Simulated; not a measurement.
# NaNiO₂: which moments are parallel?

NaNiO₂ (space group P2₁/c, No. 14). Collinear spins, PBE+U. Red arrows stand for moments up, blue ones for moments down; the arrows' direction in space is only a way to draw them. Other atoms are drawn small. Thin lines mark a cell that repeats in the calculation.

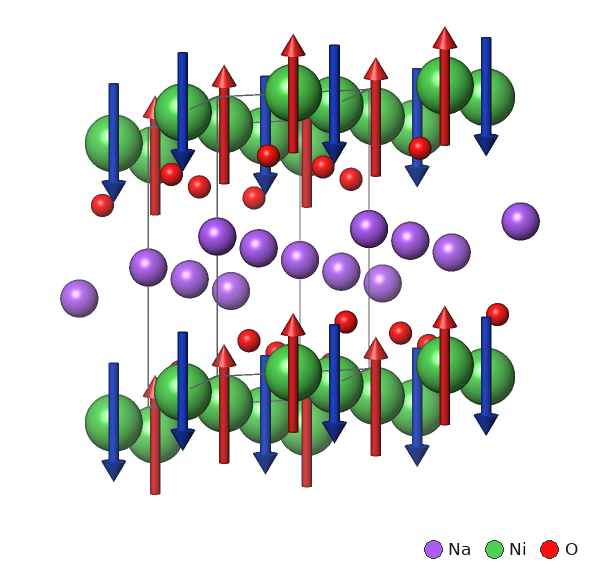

The Ni atoms carry 0.94 μB each, as the program attributes them to the atoms. Counted once each, as many moments point up as down, so the order is antiferromagnetic; the picture shows some atoms more than once. Seen from any one Ni atom, all four Ni at 2.92 Å are antiparallel; both Ni at 3.00 Å are parallel; both Ni at 5.01 Å are parallel. Whether this order is the lowest in energy takes runs of other orders to tell.

The run (SCF, PBE+U, spin-polarised, NaNiO2, 8 atoms, k-mesh 6×10×6, cutoff 420 eV) took 51 s on 4 threads of Arm Neoverse V1, shared host.
